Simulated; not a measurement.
# The substitutional impurity Te_O in MgO (Fm-3m) at charge 0

Wanted: the geometry of Te_O at charge 0 in MgO (Fm-3m), and the states that it brings. We take a cell of 54 host atoms with 1 O taken out and 1 Te put in.

Calculated with an electronic-structure code; plane-wave PAW DFT, r2SCAN; relaxation and single points of a defect supercell.

### Step 1. The starting structure

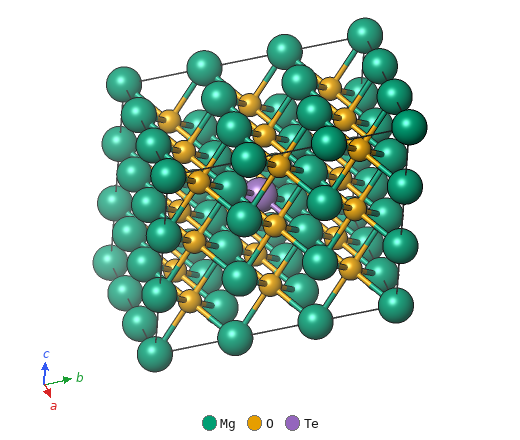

Start, viewed slightly off an axis; magnesium teal, oxygen orange, tellurium purple. Bonds to atoms that aren't drawn are left out. Some periodic images of atoms are drawn too.

The cell holds 54 atoms: 27 Mg, 26 O and 1 Te. Cell: a = 8.925 Å, b = 8.925 Å, c = 8.925 Å, α = 60.0°, β = 60.0°, γ = 60.0°. It derives from MgO (space group Fm-3m). Nearest the centre at fractional (0.500, 0.500, 0.500): Te28 at 0.00 Å, Mg51 at 2.10 Å, Mg47 at 2.10 Å, Mg35 at 2.10 Å, Mg45 at 2.10 Å, Mg29 at 2.10 Å, Mg33 at 2.10 Å, O30 at 2.98 Å.

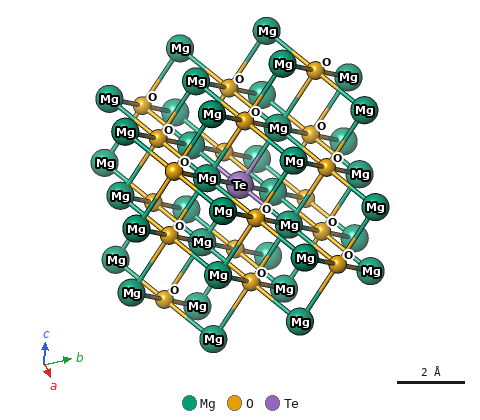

The atoms within 5 Å of the centre.

Known beforehand: the electronic dielectric constant, 3.24, and the static one, 10.37, from a response run on this crystal (DFPT, PBEsol) at that run's own cell.

The cell's shortest repeat is 8.9 Å.

### Step 2. Relaxation, r2SCAN

Random displacements of about 0.05 Å break the site symmetry at the start, so that the relaxation can reach a distorted minimum if there is one. Forces are taken at one point at (¼, ¼, ¼).

Input file q0.relax/input.yaml:

```yaml
crystal:
  lattice:
    - [0.0, 6.31124291, 6.31124291]
    - [6.31124291, 0.0, 6.31124291]
    - [6.31124291, 6.31124291, 0.0]
  atoms:
    - { symbol: Mg, position: [0.0, 0.0, 0.0] }
    - { symbol: O, position: [0.16666667, 0.16666667, 0.16666667] }
    - { symbol: Mg, position: [0.0, 0.0, 0.33333333] }
    - { symbol: O, position: [0.16666667, 0.16666667, 0.5] }
    - { symbol: Mg, position: [0.0, 0.0, 0.66666667] }
    - { symbol: O, position: [0.16666667, 0.16666667, 0.83333333] }
    - { symbol: Mg, position: [0.0, 0.33333333, 0.0] }
    - { symbol: O, position: [0.16666667, 0.5, 0.16666667] }
    - { symbol: Mg, position: [0.0, 0.33333333, 0.33333333] }
    - { symbol: O, position: [0.16666667, 0.5, 0.5] }
    - { symbol: Mg, position: [0.0, 0.33333333, 0.66666667] }
    - { symbol: O, position: [0.16666667, 0.5, 0.83333333] }
    - { symbol: Mg, position: [0.0, 0.66666667, 0.0] }
    - { symbol: O, position: [0.16666667, 0.83333333, 0.16666667] }
    - { symbol: Mg, position: [0.0, 0.66666667, 0.33333333] }
    - { symbol: O, position: [0.16666667, 0.83333333, 0.5] }
    - { symbol: Mg, position: [0.0, 0.66666667, 0.66666667] }
    - { symbol: O, position: [0.16666667, 0.83333333, 0.83333333] }
    - { symbol: Mg, position: [0.33333333, 0.0, 0.0] }
    - { symbol: O, position: [0.5, 0.16666667, 0.16666667] }
    - { symbol: Mg, position: [0.33333333, 0.0, 0.33333333] }
    - { symbol: O, position: [0.5, 0.16666667, 0.5] }
    - { symbol: Mg, position: [0.33333333, 0.0, 0.66666667] }
    - { symbol: O, position: [0.5, 0.16666667, 0.83333333] }
    - { symbol: Mg, position: [0.33333333, 0.33333333, 0.0] }
    - { symbol: O, position: [0.5, 0.5, 0.16666667] }
    - { symbol: Mg, position: [0.33333333, 0.33333333, 0.33333333] }
    - { symbol: Te, position: [0.5, 0.5, 0.5] }
    - { symbol: Mg, position: [0.33333333, 0.33333333, 0.66666667] }
    - { symbol: O, position: [0.5, 0.5, 0.83333333] }
    - { symbol: Mg, position: [0.33333333, 0.66666667, 0.0] }
    - { symbol: O, position: [0.5, 0.83333333, 0.16666667] }
    - { symbol: Mg, position: [0.33333333, 0.66666667, 0.33333333] }
    - { symbol: O, position: [0.5, 0.83333333, 0.5] }
    - { symbol: Mg, position: [0.33333333, 0.66666667, 0.66666667] }
    - { symbol: O, position: [0.5, 0.83333333, 0.83333333] }
    - { symbol: Mg, position: [0.66666667, 0.0, 0.0] }
    - { symbol: O, position: [0.83333333, 0.16666667, 0.16666667] }
    - { symbol: Mg, position: [0.66666667, 0.0, 0.33333333] }
    - { symbol: O, position: [0.83333333, 0.16666667, 0.5] }
    - { symbol: Mg, position: [0.66666667, 0.0, 0.66666667] }
    - { symbol: O, position: [0.83333333, 0.16666667, 0.83333333] }
    - { symbol: Mg, position: [0.66666667, 0.33333333, 0.0] }
    - { symbol: O, position: [0.83333333, 0.5, 0.16666667] }
    - { symbol: Mg, position: [0.66666667, 0.33333333, 0.33333333] }
    - { symbol: O, position: [0.83333333, 0.5, 0.5] }
    - { symbol: Mg, position: [0.66666667, 0.33333333, 0.66666667] }
    - { symbol: O, position: [0.83333333, 0.5, 0.83333333] }
    - { symbol: Mg, position: [0.66666667, 0.66666667, 0.0] }
    - { symbol: O, position: [0.83333333, 0.83333333, 0.16666667] }
    - { symbol: Mg, position: [0.66666667, 0.66666667, 0.33333333] }
    - { symbol: O, position: [0.83333333, 0.83333333, 0.5] }
    - { symbol: Mg, position: [0.66666667, 0.66666667, 0.66666667] }
    - { symbol: O, position: [0.83333333, 0.83333333, 0.83333333] }
  host:
    repeats: [3, 3, 3]
    atoms:
      - { symbol: Mg, position: [0.0, 0.0, 0.0] }
      - { symbol: O, position: [0.5, 0.5, 0.5] }
basis:
  ecutwfc: 500
  xc_grid: 2
hamiltonian:
  xc: r2scan
  pseudopotentials: { kind: paw, paw: { folder: soft_1 } }
kpoints:
  mp_grid: { grid: [1, 1, 1], shift: [0.25, 0.25, 0.25] }
scf:
  occupations: { method: fixed }
  max_iter: 60
output:
  forces: true
  charged_corrections:
    epsilon: 3.24
    static_epsilon: 10.37
    defect_position: [0.5, 0.5, 0.5]
relax:
  f_tol: 0.02
  max_steps: 80
  random_displacement: { amplitude: 0.05, seed: 9763 }
checkpoint:
  write: "../q0.relax.run"
  compress: false
  write_wavefunctions: true
  write_every: 100000
```

On the command line:

```console
$ dft run input.yaml --threads 4 --pin off --max-ram 7536MiB --backend cpu --events-out ev --progress --plain --runs-dir out
```

Numbers of over 12 decimals in the logs are rounded to 6 here.

Log:

```text
[... repeated set-up lines and file paths are left out, and long positions are rounded to six places ...]
Engine: dft, aarch64-unknown-linux-gnu
Pseudopotentials: kind: paw
Pseudopotential: Mg, paw, valence charge 10, recommended cutoff 500 eV (meta_gga), soft_1/Mg.paw
Pseudopotential: O, paw, valence charge 6, recommended cutoff 500 eV (meta_gga), soft_1/O.paw
Pseudopotential: Te, paw, valence charge 16, recommended cutoff 500 eV (meta_gga), soft_1/Te.paw
Functional definition: r2SCAN
  parameter k0 = 0.174
  parameter k1 = 0.065
  parameter a1 = 4.9479
  exchange = r2scan_x(k0 = k0, k1 = k1, a1 = a1)
  correlation = r2scan_c
Crystal: 54 atoms, lattice volume = 502.776 Å³
Basis set: ecut = 500 eV, 12675 PW (Γ), exchange–correlation on 144×144×144 points (8 copies of the dense FFT grid, shifted against one another)
Bands: 275, of which v1, the nominal top of the filled ones, is band 221 counted from 1 (220 counted from 0)
Symmetry: 1 space group operations
k-points: 1
Non-local potential: Mg, projectors of the file, l = 0: 3, l = 1: 2, l = 2: 1
Non-local potential: O, projectors of the file, l = 0: 2, l = 1: 2, l = 2: 1
Non-local potential: Te, projectors of the file, l = 0: 2, l = 1: 2, l = 2: 2, l = 3: 1
PAW form: soft (Blöchl's): semilocal exchange-correlation on the pseudo side does not see the compensation charge
PAW frozen core: Mg, regenerated for the run's functional (the file was generated under x = pbe(κ = 0.804, μ = 0.219515), c = pbe(β = 0.066725))
PAW frozen core: O, regenerated for the run's functional (the file was generated under x = pbe(κ = 0.804, μ = 0.219515), c = pbe(β = 0.066725))
PAW frozen core: Te, regenerated for the run's functional (the file was generated under x = pbe(κ = 0.804, μ = 0.219515), c = pbe(β = 0.066725))
PAW one-centre angular grid: Mg, 302 points (default); XC on 224 Gauss nodes
PAW one-centre angular grid: O, 302 points (default); XC on 160 Gauss nodes
PAW one-centre angular grid: Te, 590 points (default); XC on 160 Gauss nodes
Initial density: superposition of atomic densities (chi_scale 0.1, normalization cell, long waves kept (reshape's long-wave potential 0.46 eV rms))
Initial wavefunctions: pseudopotential atomic-orbital guess
Functional: x = r2scan, c = r2scan; τ floored in thin density (d = 2e-4 eV/Å³)
SCF iter   1: F=—  HF=-73852.164456 eV  |F-HF|=—  |Δ(HF+E_count)|=         —  Δρ=7.90e-2  dr2=2.51e1  dr2_τ=1.74e0  ethr=3.10e-3  ⟨swp⟩=7.0  Hψ=848  notcnv=0  defer=50
preconditioner: auto → Resta (q_TF=auto, 2.670 Å⁻¹)  ε∞=3.1  [insulator: Δε(μ)=5.393 eV  Ē_g=16.747 eV  n_scr=168 (ndim 8)  ℏωp=24.3 eV  f_vac=0.000  ε∞_Penn≈3.1]
SCF iter   2: F=—  HF=-73857.119993 eV  |F-HF|=—  |Δ(HF+E_count)|=    4.96e0  Δρ=4.04e-2  dr2=7.51e0  dr2_τ=2.33e-1  ethr=3.10e-3  ⟨swp⟩=4.0  Hψ=499  notcnv=0  defer=50
SCF iter   3: F=—  HF=-73859.839612 eV  |F-HF|=—  |Δ(HF+E_count)|=    2.72e0  Δρ=1.20e-2  dr2=4.50e-1  dr2_τ=7.09e-2  ethr=1.70e-3  ⟨swp⟩=5.0  Hψ=501  notcnv=0  defer=52
SCF iter   4: F=—  HF=-73859.937797 eV  |F-HF|=—  |Δ(HF+E_count)|=   9.82e-2  Δρ=3.54e-3  dr2=5.63e-2  dr2_τ=7.31e-3  ethr=1.02e-4  ⟨swp⟩=4.0  Hψ=390  notcnv=0  defer=52
SCF iter   5: F=—  HF=-73859.941249 eV  |F-HF|=—  |Δ(HF+E_count)|=   3.45e-3  Δρ=9.85e-4  dr2=3.08e-3  dr2_τ=2.31e-4  ethr=1.27e-5  ⟨swp⟩=3.0  Hψ=338  notcnv=0  defer=52
SCF iter   6: F=—  HF=-73859.944753 eV  |F-HF|=—  |Δ(HF+E_count)|=   3.50e-3  Δρ=3.39e-4  dr2=3.86e-4  dr2_τ=5.11e-5  ethr=6.98e-7  ⟨swp⟩=2.0  Hψ=390  notcnv=0  defer=52
SCF iter   7: F=—  HF=-73859.944716 eV  |F-HF|=—  |Δ(HF+E_count)|=   3.74e-5  Δρ=8.19e-5  dr2=2.29e-5  dr2_τ=2.94e-6  ethr=8.73e-8  ⟨swp⟩=2.0  Hψ=342  notcnv=0  defer=52
SCF iter   8: F=-73859.944723 eV  HF=-73859.944723 eV  |F-HF|=3.02e-8  |Δ(HF+E_count)|=   6.55e-6  Δρ=1.65e-5  dr2=1.05e-6  dr2_τ=9.77e-8  ethr=2.26e-9  ⟨swp⟩=4.0  Hψ=834  notcnv=0
SCF 1 converged in 8 iterations: F = -73859.944723 eV  dr2 = 1.05e-6
  greatest PAW one-centre occupation: 1.000 electrons in one spin orbital (limit 2), on the Mg atom at site 32 (counted from 0), in its partial waves of l = 0
relax step   1: F+E_penalty+E_count = -73859.94472260 eV  Δ(F+E_penalty+E_count) = +0.000e0 eV  max|allowed force component| = 1.228e1 eV/Å  Δτ_max = 0.0000 Å  (8 SCF iters, dr2 threshold 1.00e-5 eV, accepted)
[... the SCF cycles and remarks between the steps are left out from here to the last step ...]
relax step   2: F+E_penalty+E_count = -73866.77842626 eV  Δ(F+E_penalty+E_count) = -6.834e0 eV  max|allowed force component| = 4.130e0 eV/Å  Δτ_max = 0.1949 Å  (6 SCF iters, dr2 threshold 1.00e-4 eV, accepted)
relax step   3: F+E_penalty+E_count = -73868.56913462 eV  Δ(F+E_penalty+E_count) = -1.791e0 eV  max|allowed force component| = 9.883e-1 eV/Å  Δτ_max = 0.1867 Å  (6 SCF iters, dr2 threshold 1.00e-4 eV, accepted)
relax step   4: F+E_penalty+E_count = -73868.91403017 eV  Δ(F+E_penalty+E_count) = -3.449e-1 eV  max|allowed force component| = 5.866e-1 eV/Å  Δτ_max = 0.0404 Å  (5 SCF iters, dr2 threshold 6.10e-5 eV, accepted)
relax step   5: F+E_penalty+E_count = -73869.10762549 eV  Δ(F+E_penalty+E_count) = -1.936e-1 eV  max|allowed force component| = 2.142e-1 eV/Å  Δτ_max = 0.0476 Å  (5 SCF iters, dr2 threshold 2.15e-5 eV, accepted)
relax step   6: F+E_penalty+E_count = -73869.11621568 eV  Δ(F+E_penalty+E_count) = -8.590e-3 eV  max|allowed force component| = 7.062e-3 eV/Å  Δτ_max = 0.0074 Å  (4 SCF iters, dr2 threshold 6.11e-6 eV, accepted)
iter 1 solved again at ethr=2.67e-10 eV; its pass at ethr=3.10e-3 eV (dr2=1.18e-6 eV) is discarded
SCF iter   1: F=—  HF=-73869.116215 eV  |F-HF|=—  |Δ(HF+E_count)|=         —  Δρ=2.14e-5  dr2=1.18e-6  dr2_τ=1.51e-7  ethr=2.67e-10  ⟨swp⟩=1.0  Hψ=675  notcnv=0  defer=52
SCF iter   2: F=—  HF=-73869.116216 eV  |F-HF|=—  |Δ(HF+E_count)|=   5.97e-7  Δρ=1.17e-5  dr2=4.14e-7  dr2_τ=1.97e-8  ethr=2.67e-10  ⟨swp⟩=2.0  Hψ=311  notcnv=0  defer=52
SCF iter   3: F=-73869.116216 eV  HF=-73869.116216 eV  |F-HF|=1.12e-8  |Δ(HF+E_count)|=   1.28e-7  Δρ=2.57e-6  dr2=2.57e-8  dr2_τ=3.10e-9  ethr=2.26e-11  ⟨swp⟩=2.0  Hψ=842  notcnv=0
SCF 7 converged in 3 iterations: F = -73869.116216 eV  dr2 = 2.57e-8
relax step   7: F+E_penalty+E_count = -73869.11621587 eV  Δ(F+E_penalty+E_count) = -1.905e-7 eV  max|allowed force component| = 7.110e-3 eV/Å  Δτ_max = 0.0000 Å  (3 SCF iters, accepted)
NSCF: frozen V_eff on 1 k-points
the band table was solved once a step of the walk had ended and its energy, with any forces and stress, was formed, with the checks that follow a solve (1149 applications of the Hamiltonian). They found nothing against the state; [...]
iter 1 solved again at ethr=5.89e-12 eV; its pass at ethr=3.10e-3 eV (dr2=2.60e-8 eV) is discarded
SCF iter   1: F=—  HF=-73869.116216 eV  |F-HF|=—  |Δ(HF+E_count)|=         —  Δρ=2.57e-6  dr2=2.57e-8  dr2_τ=3.10e-9  ethr=5.89e-12  ⟨swp⟩=1.0  Hψ=766  notcnv=0
SCF iter   2: F=-73869.116216 eV  HF=-73869.116216 eV  |F-HF|=1.06e-9  |Δ(HF+E_count)|=   2.18e-9  Δρ=9.57e-7  dr2=5.08e-9  dr2_τ=4.15e-10  ethr=5.81e-12  ⟨swp⟩=3.0  Hψ=608  notcnv=0
SCF 8 converged in 2 iterations: F = -73869.116216 eV  dr2 = 5.08e-9
NSCF: frozen V_eff on 1 k-points
the band table was solved once a step of the walk had ended and its energy, with any forces and stress, was formed, with the checks that follow a solve (812 applications of the Hamiltonian). They found nothing against the state; [...]
SCF converged after 2 iterations
Free energy (F): -73869.116216 eV
Harris-Foulkes:  -73869.116216 eV  (|F-HF|=1.06e-9)
Internal energy: -73869.116216 eV  (E = F + TS)
E sigma→0 (E₀):  -73869.116216 eV
Fermi energy:    10.099231 eV
--- Per-component energies (eV) ---
  E_band       = -8405.022128
  E_kinetic    = 6645.114650
  E_local      = -46219.099999  (includes V_loc(G=0)·N_el)
  E_nonlocal   = 6685.351951
  E_hartree    = 15625.573377
  E_xc         = -2719.247076
  E_vxc        = -3860.834269  (∫ρ·V_xc dr)
  E_paw        = -17203.544867  (= ΣΔE_a)
  E_vpaw       = -3151.320636  (= ΣTr[D̂ρ^β])
  E_aug_tail   = 0.007300  (compensation charges beyond the density's cutoff)
  E_vtau       = 244.612227  (kinetic-family band-sum trace: ∫τ·v_τ [+ j·A + Jᵃ·Aᵃ] dr)
  E_ewald      = -36682.018338
  E_core_change = -1.253214  (= ΣΔE_core)
  E_smearing   = -0.000000  (= −TS)
  E_closure    = -0.000000  (closes the sum)
  Σ components = -73869.116216   (vs F -73869.116216, Δ=0.00e0)
--- Forces (eV/Å), atoms counted from 1 ---
  atom   1  Mg    -0.00104763    -0.00095155     0.00053179
  atom   2  O      0.00411520     0.00550397     0.00438494
  [... 9 atoms left out ...]
  atom  12  O      0.00117812    -0.00075811     0.00035252
  [... 15 atoms left out ...]
  atom  28  Te    -0.00300521    -0.00164009     0.00148267
  atom  29  Mg    -0.00241690     0.00539094    -0.00109326
  atom  30  O     -0.00016785    -0.00123585    -0.00334723
  [... 1 atom left out ...]
  atom  32  O      0.00004641     0.00117859     0.00178101
  atom  33  Mg     0.00575973     0.00527567     0.00091540
  [... 1 atom left out ...]
  atom  35  Mg    -0.00198708    -0.00091754    -0.00057174
  [... 9 atoms left out ...]
  atom  45  Mg     0.00159002    -0.00294877     0.00442119
  [... 1 atom left out ...]
  atom  47  Mg     0.00542651    -0.00300991    -0.00350884
  [... 3 atoms left out ...]
  atom  51  Mg     0.00184267    -0.00384694    -0.00507234
  [... 3 atoms left out ...]
  max |Σ_I F_I| component: 1.23e-2 eV/Å
--- Band table (eV) ---
  k-point 0: bands = ["-66.7318", "-66.7311", "-66.7308", "-66.7305", [... 267 left out ...] "21.8319", "21.8325", "22.0233", "22.0244"]
--- Relaxed structure (7 steps of the walk, 7 accepted, 0 SCFs on fresh bases) ---
  F+E_penalty+E_count = -73869.11621587 eV   max|allowed force component| = 7.110e-3 eV/Å
  atoms:
    - { symbol: Mg, position: [7.530271178062266e-5, 0.000222, -0.000464] }
    - { symbol: O, position: [0.166257, 0.166378, 0.165628] }
    [... 9 atoms left out ...]
    - { symbol: O, position: [0.158016, 0.500223, 0.841574] }
    [... 15 atoms left out ...]
    - { symbol: Te, position: [0.500034, 0.500304, 0.499536] }
    - { symbol: Mg, position: [0.311209, 0.311634, 0.688257] }
    - { symbol: O, position: [0.500148, 0.500295, 0.841442] }
    [... 1 atom left out ...]
    - { symbol: O, position: [0.500084, 0.842256, 0.157398] }
    - { symbol: Mg, position: [0.311446, 0.688944, 0.310617] }
    [... 1 atom left out ...]
    - { symbol: Mg, position: [0.311284, 0.688993, 0.688292] }
    [... 9 atoms left out ...]
    - { symbol: Mg, position: [0.688837, 0.311353, 0.310943] }
    [... 1 atom left out ...]
    - { symbol: Mg, position: [0.689012, 0.311387, 0.688057] }
    [... 3 atoms left out ...]
    - { symbol: Mg, position: [0.688993, 0.688841, 0.310688] }
    [... 3 atoms left out ...]
```

It took 81 s on 4 threads of Arm Neoverse V1, shared host; peak memory 1.5 GiB.

Step by step:

| step | energy less that of the first step (eV) | largest force component (eV/Å) |
| --- | --- | --- |
| 1 | 0.0000 | 12.2763 |
| 2 | -6.8337 | 4.1298 |
| 3 | -8.6244 | 0.9883 |
| 4 | -8.9693 | 0.5866 |
| 5 | -9.1629 | 0.2142 |
| 6 | -9.1715 | 0.0071 |
| 7 | -9.1715 | 0.0071 |

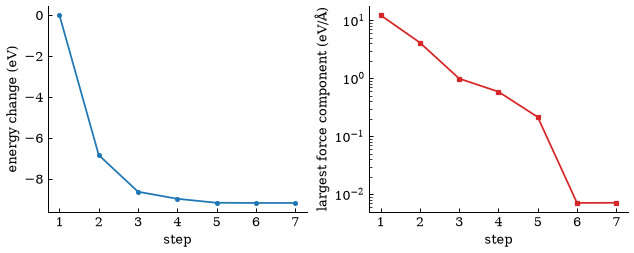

Energy and largest force along the relaxation.

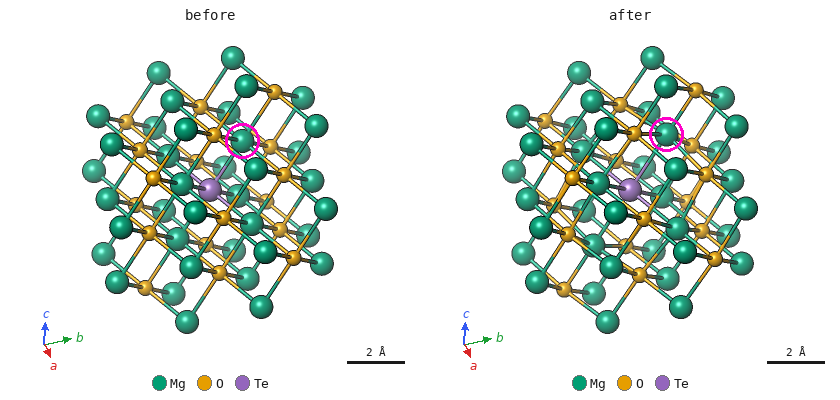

Before and after: the atoms that start within 5 Å of the centre. Mg35, which moves most, is ringed if it is among them.

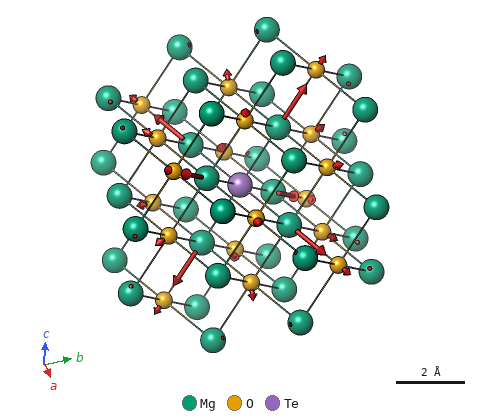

Displacements in the relaxation from the typed sites near the centre, exaggerated, the mean shift taken out; the longest in the cell stands for 0.28 Å.

The atoms that moved most (Å, from the sites as typed, ahead of the random displacement, the mean shift of all atoms taken out):

| atom | dx | dy | dz | length |
| --- | --- | --- | --- | --- |
| Mg35 | 0.279 | 0.000 | 0.000 | 0.279 |
| Mg33 | -0.001 | -0.279 | 0.000 | 0.279 |
| Mg51 | -0.001 | 0.001 | 0.279 | 0.279 |
| Mg47 | -0.002 | 0.279 | 0.001 | 0.279 |
| Mg29 | 0.001 | -0.001 | -0.279 | 0.279 |
| Mg45 | -0.278 | 0.001 | -0.001 | 0.278 |
| O16 | 0.055 | -0.055 | 0.000 | 0.078 |
| O12 | 0.055 | 0.000 | -0.055 | 0.078 |

The largest force component ends at 0.0071 eV/Å, within the tolerance of 0.02 eV/Å. The energy fell by 9.17 eV, counted from the randomly displaced start.

Neighbours of Te28 at the end:

| atom | distance (Å) |
| --- | --- |
| Mg35 | 2.382 |
| Mg29 | 2.382 |
| Mg51 | 2.382 |
| Mg47 | 2.382 |
| Mg33 | 2.383 |
| Mg45 | 2.383 |
| O34 | 3.052 |
| O30 | 3.052 |
| O10 | 3.052 |
| O46 | 3.053 |
| O16 | 3.053 |
| O26 | 3.053 |
| O22 | 3.053 |
| O12 | 3.053 |
| O24 | 3.053 |
| O32 | 3.053 |

(Continued in part 2 of 2.)

[Logs are printed without paths, hosts, clocks, repeated set-up lines and the standing remarks that a program may print on its own settings, such as how far it seeks lower states.]

[Hosts, paths, dates, database ids (printed as entryN), source tags and the programs' standing remarks are cut or masked in the printed files.]

[A defect's name tells the site on which it was built; relaxed atoms can leave that site.]

[For some hosts the program warned that the k-mesh of the response run may be too coarse for force constants and the static dielectric constant; such warnings are not shown here.]
